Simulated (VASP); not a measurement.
# The band structure of BN by LDA and TB-mBJ

BN in the hexagonal space group P6₃/mmc, with a = 2.491 Å and c = 6.466 Å. The same cell and path were run with LDA and TB-mBJ in VASP. Each set has its zero at its own valence-band top.

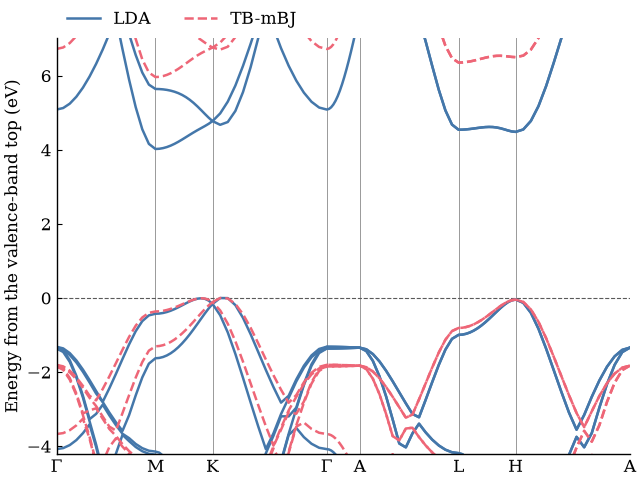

| functional | gap on the path (eV) | smallest vertical gap (eV) | valence top | conduction bottom |
| --- | --- | --- | --- | --- |
| LDA | 4.02 | 4.45 | between K and Γ (about 7 % of the way from K) | M |
| TB-mBJ | 5.96 | 6.33 | between K and Γ (about 7 % of the way from K) | M |

TB-mBJ gives the widest gap on this path, 5.96 eV, and LDA the narrowest, 4.02 eV: 1.94 eV apart. Both band edges stay at the same points.

Values given without a source come from calculations.

Wall times of the underlying runs (VASP, SCF and bands, BN, 4 atoms, k-mesh 10×10×4, cutoff 520 eV), all on 4 MPI ranks of Intel Xeon Platinum 8259CL at 2.50GHz (Skylake/Cascade Lake), shared host:

| level | wall time |
| --- | --- |
| LDA | 28 s |
| TB-mBJ | 71 s |
